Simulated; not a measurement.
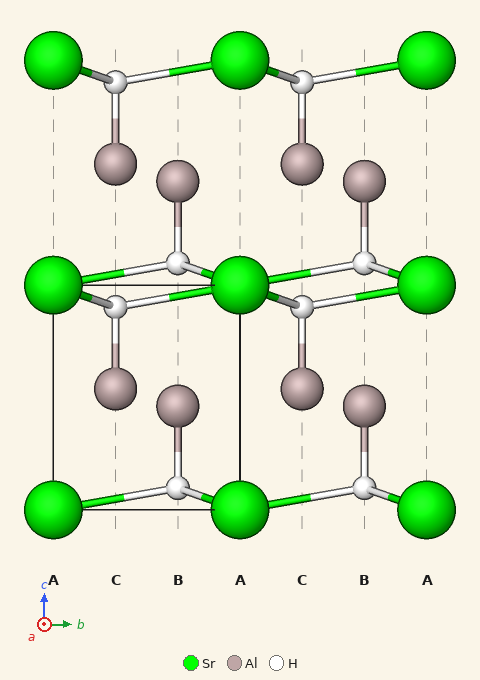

Projection along an edge of the hexagonal mesh, stacking direction c upwards. The dashed lines mark the three columns A (0, 0), B (1/3, 2/3) and C (2/3, 1/3). The sequence starts with the first layer at or above the cell's origin.

SrAl2H2 (space group P-3m1, No. 164). Coordinates: the end point of a relaxation in a fixed cell with DFT PBE, scalar-relativistic, plane waves, PAW.

Q: Read off the stacking sequence over one period.

A: Sr(A) – H(B) – Al(B) – Al(C) – H(C) (five layers in 4.72 Å).

Cost: the PBE relaxation behind this needed 1.9 min on one thread of Intel Xeon at 2.5 GHz (Skylake/Cascade Lake). Shared host; development build.
